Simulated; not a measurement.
# C₂H₃O: single-point calculation

- system: C₂H₃O, multiplicity 2
- method: UKS PBE-D4/def2-TZVPP

The geometry comes from this level: PBE0-D4/def2-TZVP.

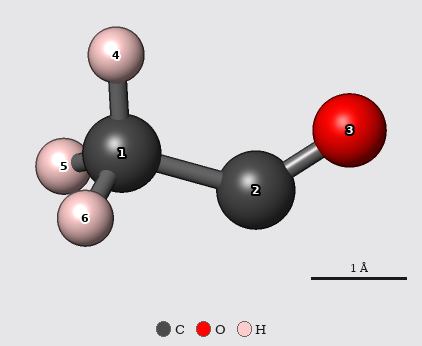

The structure as given in the input (ball-and-stick view, seen at a tilt; atoms are numbered from 1 in the order of the input). Bond lengths as drawn: C–C 1.50 Å, C–H 1.09 Å and C–O 1.18 Å.

Results in brief

| quantity | value |
| --- | --- |
| outcome | converged |
| total energy | −4165.1001 eV |
| mean-field energy | −4165.0386 eV |
| dispersion energy | −0.0616 eV |
| ⟨S²⟩ | 0.752 |
| SCF solution under orbital rotations | stable |
| hardware | 2 threads of Arm Neoverse V2, 23 GiB of memory available, shared host |
| wall time | 1.3 s (CPU time 2.4 s) |
| peak memory | 0.13 GiB |

Input
```yaml
crystal:
  periodic: [false, false, false]
  atoms:
    - {symbol: C, position_ang: [-0.135010, 0.527218, -0.371273]}
    - {symbol: C, position_ang: [-0.124994, -0.542924, 0.675571]}
    - {symbol: O, position_ang: [-0.760662, -0.624614, 1.660874]}
    - {symbol: H, position_ang: [-0.828759, 1.332104, -0.112253]}
    - {symbol: H, position_ang: [0.878746, 0.914526, -0.486846]}
    - {symbol: H, position_ang: [-0.415384, 0.073008, -1.323837]}
basis:
  gaussian: {orbitals: def2-TZVPP}
magnetization: {spin_polarized: true, initial_magnetization: 1}
hamiltonian: {xc: pbe, dispersion: d4}
```

Launch command:
```bash
dft run in.yaml --threads 2 --pin off --events-out ev --progress --plain --max-ram 4352MiB
```

Log
```
Functional definition: PBE
  name "PBE"
  cite "Perdew, Burke & Ernzerhof, Phys. Rev. Lett. 77, 3865 (1996) doi:10.1103/PhysRevLett.77.3865"
  parent pbe
  parameter kappa = 0.804
  parameter beta = 0.06672455060314922
  exchange = pbe_x(kappa = kappa, mu = beta*pi^2/3)
  correlation = pbe_c(beta = beta)
688 factors; their error is unknown
mean field evaluation 1: about -4157.7805 eV, gradient 4.2e1 eV
mean field evaluation 2: about -4148.0149 eV, gradient 6.2e1 eV
mean field evaluation 4: about -4164.9718 eV, gradient 4.4e0 eV
mean field evaluation 8: about -4165.0383 eV, gradient 3.2e-1 eV
mean field evaluation 16: about -4165.0385 eV, gradient 2.7e-5 eV
mean field -4165.03853398 eV, -153.0623429593 hartree, gradient 2.7e-5 eV, S^2 0.751927; 0 other end points of the search recorded, 0 dependent functions left out
reference -4165.03856664 eV, -153.0623441594 hartree; 12, 11 occupied and 123, 124 virtual orbitals, 688 factors
Total energy: -4165.10014282 eV, -153.0646070423 hartree
```
